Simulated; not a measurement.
# Band structure of SrMoO₃

SrMoO₃, cubic, space group Pm3̄m (No. 221), with a = 3.953 Å. These bands were taken from a PBEsol calculation by the program (a plane-wave cutoff of 1143 eV and 8 × 8 × 8 k-points). Dots are the computed points. Zero is the Fermi level.

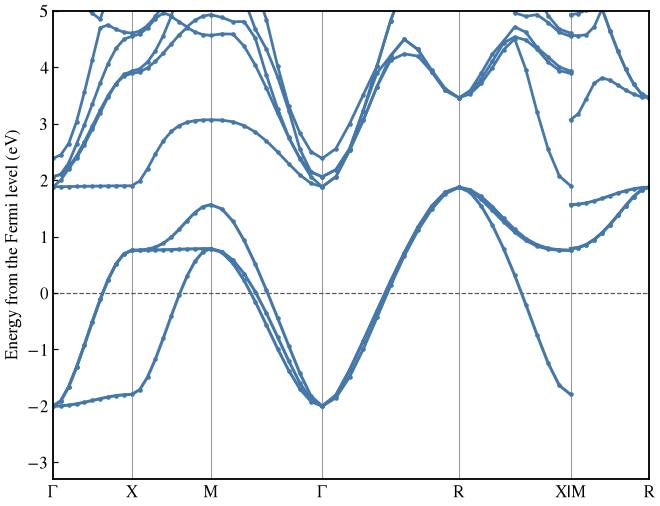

Three bands cross the Fermi level on these lines, so there is no gap. The lowest of them runs from −2.00 eV at Γ to 1.88 eV at R. Spin–orbit coupling isn't included.

Run time: 99 s on 4 threads of Intel Xeon at 2.50GHz (Skylake/Cascade Lake), shared host (SCF, optical response and bands, PBEsol, SrMoO3, 5 atoms, k-mesh 8×8×8, cutoff 1142.9 eV, dense mesh 10×10×10).
